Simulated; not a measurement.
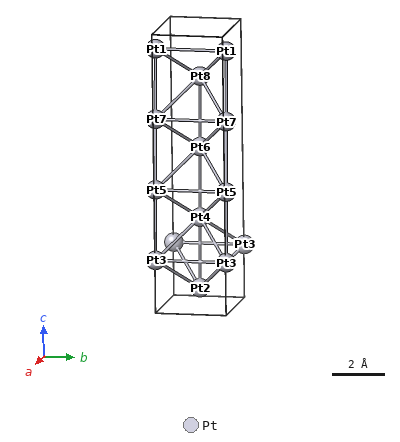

The structure as given in the input (ball-and-stick view of the cell of the calculation, seen slightly off an axis; atoms are numbered from 1 in the order of the input). An atom can appear more than once, as a periodic image.

# Pt: single-point calculation

- system: Pt (P2₁/m, 8 atoms in the cell)
- method: DFT, PBE, plane waves, PAW, no spin polarisation

The structure derives from an entry of the Crystallography Open Database. Some settings of this run were made unusual or wrong on purpose. Figures and captions count atoms from 1; the log counts them from 0 in places.

What the program printed
```
Warning: basis.ecutwfc = 80 eV is below the records' recommended 420 eV, and the density's cutoff is lower with it unless basis.ecutrho_ratio is high enough to keep the records' density cutoff: compare with a run at a higher cutoff
Engine: dft, x86_64-unknown-linux-gnu
Pseudopotentials: kind: paw
Pseudopotential: Pt, paw, valence charge 18, recommended cutoff 420 eV (normal), Pt.paw
Functional definition: PBE
  parameter kappa = 0.804
  parameter beta = 0.06672455060314922
  exchange = pbe_x(kappa = kappa, mu = beta*pi^2/3)
  correlation = pbe_c(beta = beta)
Crystal: 8 atoms, lattice volume = 120.086 Å³
Basis set: ecut = 80 eV, 191 PW (Γ), exchange–correlation on 24×18×72 points (8 copies of the dense FFT grid, shifted against one another)
Bands: 87, of which v1, the nominal top of the filled ones, is band 72 counted from 1 (71 counted from 0)
Symmetry: 4 space group operations
Space group: P21/m (ITA 11), of the structure as read, at distance tolerance 4.9e-5 Å
k-points: 279 of 1020
Non-local potential: Pt, projectors of the file, l = 0: 3, l = 1: 2, l = 2: 2, l = 3: 1
PAW form: soft (Blöchl's): semilocal exchange-correlation on the pseudo side does not see the compensation charge
PAW one-centre angular grid: Pt, 590 points (default); XC on 64 Gauss nodes
Initial density: superposition of atomic densities (neutral atoms: chi_scale 0, normalization atom), corrected by the library's trained network
Initial wavefunctions: pseudopotential atomic-orbital guess
Functional: x = pbe(κ = 0.804, μ = 0.2195149727645171), c = pbe(β = 0.06672455060314922)
SCF iter   1: F=—  HF=-98429.274243 eV  |F-HF|=—  |Δ(HF+E_count)|=         —  Δρ=1.25e0  dr2=1.66e3  ethr=1.77e-3  ⟨swp⟩=1.0  Hψ=54286  notcnv=0
preconditioner: auto → Kerker (q_TF=auto, 2.812 Å⁻¹)  [metal: Δε(μ)=0.002 eV  Ē_g=10.642 eV  σ=0.150 eV  W_gap=0.01  n_scr=38 (ndim 8)  ℏωp=30.3 eV  f_vac=0.000  D(μ)=6.03/eV (n_scr^D=58)]
SCF iter   2: F=—  HF=-97852.843228 eV  |F-HF|=—  |Δ(HF+E_count)|=    5.76e2  Δρ=8.79e-1  dr2=8.39e2  ethr=1.77e-3  ⟨swp⟩=3.0  Hψ=62063  notcnv=0  defer=1660
SCF iter   3: F=—  HF=-97234.761468 eV  |F-HF|=—  |Δ(HF+E_count)|=    6.18e2  Δρ=8.96e-2  dr2=1.02e1  ethr=1.77e-3  ⟨swp⟩=3.5  Hψ=64960  notcnv=0  defer=1566
SCF iter   4: F=—  HF=-97230.812682 eV  |F-HF|=—  |Δ(HF+E_count)|=    3.95e0  Δρ=1.41e-2  dr2=2.69e-1  ethr=1.77e-3  ⟨swp⟩=2.1  Hψ=41968  notcnv=0  defer=1662
SCF iter   5: F=—  HF=-97230.787715 eV  |F-HF|=—  |Δ(HF+E_count)|=   2.50e-2  Δρ=4.84e-3  dr2=3.97e-2  ethr=1.87e-4  ⟨swp⟩=1.0  Hψ=24271  notcnv=0  defer=1662
SCF iter   6: F=—  HF=-97230.789035 eV  |F-HF|=—  |Δ(HF+E_count)|=   1.32e-3  Δρ=8.29e-4  dr2=1.36e-3  ethr=2.75e-5  ⟨swp⟩=1.8  Hψ=25612  notcnv=0  defer=1662
SCF iter   7: F=—  HF=-97230.789054 eV  |F-HF|=—  |Δ(HF+E_count)|=   1.91e-5  Δρ=1.66e-4  dr2=4.85e-5  ethr=9.46e-7  ⟨swp⟩=2.0  Hψ=33147  notcnv=0  defer=1662
SCF iter   8: F=—  HF=-97230.790283 eV  |F-HF|=—  |Δ(HF+E_count)|=   1.23e-3  Δρ=1.50e-4  dr2=2.28e-5  ethr=3.37e-8  ⟨swp⟩=2.6  Hψ=41090  notcnv=0  defer=1663
SCF iter   9: F=—  HF=-97230.790277 eV  |F-HF|=—  |Δ(HF+E_count)|=   5.66e-6  Δρ=7.49e-5  dr2=6.16e-6  ethr=1.58e-8  ⟨swp⟩=1.0  Hψ=22710  notcnv=0  defer=1663
SCF iter  10: F=—  HF=-97230.790275 eV  |F-HF|=—  |Δ(HF+E_count)|=   2.21e-6  Δρ=1.15e-5  dr2=1.67e-7  ethr=4.28e-9  ⟨swp⟩=2.0  Hψ=33762  notcnv=0  defer=1663
SCF iter  11: F=-97230.790275 eV  HF=-97230.790275 eV  |F-HF|=2.15e-8  |Δ(HF+E_count)|=   4.50e-8  Δρ=2.52e-6  dr2=2.25e-8  ethr=6.94e-11  ⟨swp⟩=12.5  Hψ=87028  notcnv=0
SCF 1 converged in 11 iterations: F = -97230.790275 eV  dr2 = 2.25e-8
  greatest PAW one-centre occupation: 1.781 electrons in one spin orbital (limit 2), on the Pt atom at site 1 (counted from 0), in its partial waves of l = 1
```

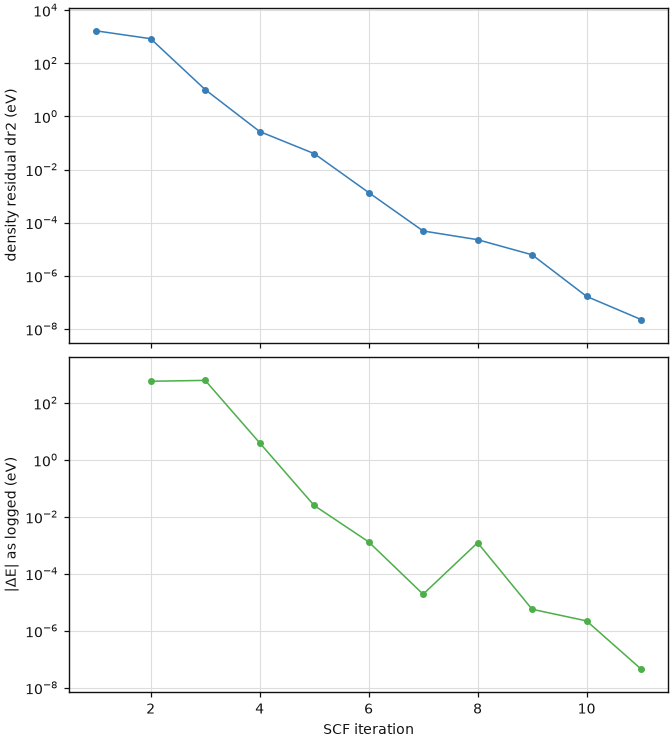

Convergence of the self-consistent field: density residual dr2 and size of the energy change against the SCF iteration. The residual falls at every step.

```
SCF converged after 11 iterations
Free energy (F): -97230.790275 eV
Harris-Foulkes:  -97230.790275 eV  (|F-HF|=2.15e-8)
Internal energy: -97230.723952 eV  (E = F + TS)
E sigma→0 (E₀):  -97230.757113 eV
Entropy (-TS):   -0.066323 eV (-8.290 meV/atom)
Fermi energy:    33.630632 eV
--- Per-component energies (eV) ---
  E_band       = -1139.432319
  E_kinetic    = 4807.902187
  E_local      = -4967.564039  (includes V_loc(G=0)·N_el)
  E_nonlocal   = -66.290002
  E_hartree    = 1175.770859
  E_xc         = -2120.353103
  E_vxc        = -2500.185371  (∫ρ·V_xc dr)
  E_paw        = -74340.998065  (= ΣΔE_a)
  E_vpaw       = -764.944985  (= ΣTr[D̂ρ^β])
  E_aug_tail   = 0.108535  (compensation charges beyond the density's cutoff)
  E_ewald      = -21719.300323
  E_smearing   = -0.066323  (= −TS)
  E_closure    = -0.000000  (closes the sum)
  Σ components = -97230.790275   (vs F -97230.790275, Δ=0.00e0)
--- Forces (eV/Å), atoms counted from 1 ---
  atom   1  Pt   -17.28358911     2.12797996     2.12797996
  atom   2  Pt    17.28358911    -2.12797996    -2.12797996
  atom   3  Pt    -1.75381396     1.08521726     1.08521726
  atom   4  Pt     0.15366293    -0.04524836    -0.04524836
  atom   5  Pt     0.16036886    -0.18171090    -0.18171090
  atom   6  Pt    -0.16036886     0.18171090     0.18171090
  atom   7  Pt    -0.15366293     0.04524836     0.04524836
  atom   8  Pt     1.75381396    -1.08521726    -1.08521726
  max |Σ_I F_I| component: 3.55e-15 eV/Å
--- Stress (GPa, compression-positive) ---
     -499.453906      13.502755      13.502755
       13.502755    -551.217397      13.227199
       13.502755      13.227199    -551.217397
  P = ⅓ Tr σ = -533.9629 GPa (-5339.629 kbar)
--- Band table (eV; the first three rows and the last of 279) ---
  k-point 0: bands = ["-103.6357", "-103.0346", "-102.8475", "-99.7240", "-98.8302", "-97.5829", "-97.3692", "-96.7207", "-47.6227", "-47.6185", "-46.4389", "-43.1527", "-42.2002", "-41.5526", "-41.2897", "-41.1653", "-38.6405", "-36.7657", "-36.4528", "-36.4518", "-36.3339", "-35.4172", "-33.2225", "-33.2092", "-33.1589", "-32.6464", "-32.5695", "-32.0796", "-32.0512", "-31.8996", "-31.6936", "-31.4592", "19.6654", "21.6705", "22.4411", "23.4403", "23.5008", "25.1203", "25.7864", "25.8870", "26.5457", "26.7654", "26.9169", "27.1054", "27.2785", "27.4629", "28.3072", "28.3674", "29.1335", "29.1476", "29.5298", "29.5488", "29.5975", "29.5980", "29.9383", "30.2412", "30.2528", "30.6269", "30.6990", "30.9441", "30.9617", "31.3035", "31.4127", "31.8474", "32.1714", "32.2511", "32.5010", "32.8189", "32.9410", "33.1256", "33.4433", "33.7971", "34.2080", "34.2947", "34.3260", "34.9203", "35.5963", "35.6101", "36.7889", "37.4147", "39.8508", "41.1085", "41.3660", "43.6590", "44.4323", "44.4684", "45.1576"]
  k-point 1: bands = ["-103.2780", "-101.7566", "-100.4227", "-98.8548", "-98.0148", "-97.0644", "-96.6344", "-94.4685", "-47.1463", "-46.1931", "-43.4934", "-42.2037", "-41.7331", "-41.2791", "-38.9477", "-38.1655", "-37.9590", "-36.3906", "-36.1231", "-35.3342", "-34.0765", "-33.1627", "-33.1475", "-32.6980", "-32.3916", "-31.9803", "-31.8476", "-31.6045", "-31.5024", "-30.9982", "-30.3522", "-27.4056", "20.0169", "21.7049", "23.5202", "23.6104", "24.4289", "25.8560", "26.1003", "26.5015", "26.7580", "27.2711", "27.3242", "27.5474", "27.9155", "28.2672", "28.4840", "29.0024", "29.1340", "29.2454", "29.2819", "29.7336", "29.8513", "30.0151", "30.5294", "30.6156", "30.7171", "30.7562", "31.1669", "31.2804", "31.4339", "31.8792", "31.9585", "32.3740", "32.5412", "32.7518", "33.2793", "33.3758", "33.7550", "34.1072", "34.3209", "34.3286", "34.4309", "34.6600", "34.7719", "34.9595", "35.7303", "36.8375", "37.5107", "38.0273", "39.6860", "40.7021", "42.0339", "44.0130", "44.8739", "45.3669", "45.6259"]
  k-point 2: bands = ["-103.3984", "-101.3350", "-99.7376", "-99.0752", "-98.1731", "-97.9762", "-96.3487", "-95.5918", "-47.1447", "-44.9198", "-42.0539", "-41.7898", "-41.6095", "-40.4665", "-38.7518", "-38.7340", "-38.0963", "-37.8412", "-36.4363", "-35.7902", "-35.2544", "-34.0605", "-33.5379", "-33.0893", "-32.9413", "-32.8778", "-31.8747", "-31.5163", "-31.3758", "-31.0718", "-30.3036", "-28.7279", "20.1640", "20.9272", "23.5025", "23.8644", "24.9034", "25.4568", "25.8039", "26.4890", "26.7306", "27.0837", "27.4541", "27.9474", "28.3588", "28.5668", "28.6412", "28.7619", "28.8503", "28.9815", "29.4354", "29.4528", "29.5286", "29.8669", "29.9859", "30.2501", "30.5028", "30.8579", "31.0650", "31.3826", "31.4527", "31.6556", "31.7058", "32.2947", "32.5379", "32.7020", "32.8051", "32.9969", "33.2306", "33.5882", "33.9815", "34.1500", "34.2277", "34.3367", "34.5206", "34.6754", "35.9247", "36.7736", "37.8746", "39.0120", "39.4237", "39.9549", "42.6811", "44.6469", "45.2301", "45.8379", "46.0760"]
  k-point 278: bands = ["-106.8801", "-106.1633", "-105.2755", "-104.2134", "-103.9770", "-102.5035", "-100.0452", "-98.7077", "-49.3494", "-48.8949", "-48.5094", "-48.1095", "-47.5327", "-46.6268", "-46.3366", "-45.5015", "-43.8972", "-42.9509", "-42.7859", "-42.3861", "-41.7344", "-41.5215", "-41.0283", "-39.2330", "-38.3136", "-37.6841", "-37.5538", "-36.9767", "-36.5928", "-32.3432", "-28.1508", "-27.7728", "21.3606", "21.3819", "24.3393", "24.4831", "24.7625", "25.0210", "25.1432", "25.3399", "25.5159", "25.7646", "25.8247", "26.0342", "26.2599", "26.4796", "26.6588", "26.8252", "26.9337", "27.1286", "27.2084", "27.4050", "27.5568", "27.8200", "27.9574", "28.4407", "28.5526", "28.9432", "29.1836", "29.4945", "29.7620", "30.0804", "30.1985", "30.3504", "30.4539", "30.6457", "30.7593", "31.7475", "32.0041", "32.6103", "32.6783", "32.9779", "32.9862", "33.6469", "33.7927", "34.4350", "34.7523", "35.0130", "35.1533", "35.6366", "36.0315", "37.0913", "37.6438", "37.8662", "41.2807", "42.0531", "42.5501"]
```

The run was set up as follows.

Input
```yaml
crystal:
  lattice:
    - [3.9158, 0.0, 0.0]
    - [0.0, 1.9579, -1.9579]
    - [0.78316, 7.8316, 7.8316]
  atoms:
    - { symbol: Pt, position: [-0.1875, 0.0, 0.9375] }
    - { symbol: Pt, position: [0.4875, 0.5, 0.0625] }
    - { symbol: Pt, position: [-0.0375, 0.0, 0.1875] }
    - { symbol: Pt, position: [0.4375, 0.5, 0.3125] }
    - { symbol: Pt, position: [-0.0875, 0.0, 0.4375] }
    - { symbol: Pt, position: [0.3875, 0.5, 0.5625] }
    - { symbol: Pt, position: [-0.1375, 0.0, 0.6875] }
    - { symbol: Pt, position: [0.3375, 0.5, 0.8125] }
basis:
  ecutwfc: "80 eV"
kpoints:
  mp_grid: { grid: [12, 17, 5] }
hamiltonian:
  xc: pbe
scf:
  occupations: { method: gaussian, width: 0.15 }
  max_iter: 60
output:
  forces: true
  eigenvalues: true
  stress: true
```

Launched with:
```bash
dft run input.yaml --threads 2 --pin off --max-ram 5120MiB --backend cpu --events-out ev --progress --plain --runs-dir out
```

What the run reported

| quantity | value |
| --- | --- |
| outcome | converged |
| space group (tolerance 0.01 Å) | P2₁/m (11) |
| electrons treated | 144 |
| free energy | −97230.7903 eV |
| Fermi energy | 33.631 eV |
| gap on the k-point mesh | none (metallic) |
| pressure | −533.96 GPa |
| largest force (length of the vector) | 17.544 eV/Å |
| hardware | 2 threads of Intel Xeon (Granite Rapids), 64 GiB of memory available, shared host |
| wall time | 8 s (CPU time 16 s) |
| peak memory | 0.67 GiB |

This input holds a deliberate fault: a cutoff far too low (`basis.ecutwfc`). The plane-wave basis is far from complete, so energies, forces and above all the stress are wrong. The run converged all the same; its numbers are those of the faulty input and shouldn't be used. Warnings of the run: the cutoff is below the recommended one.
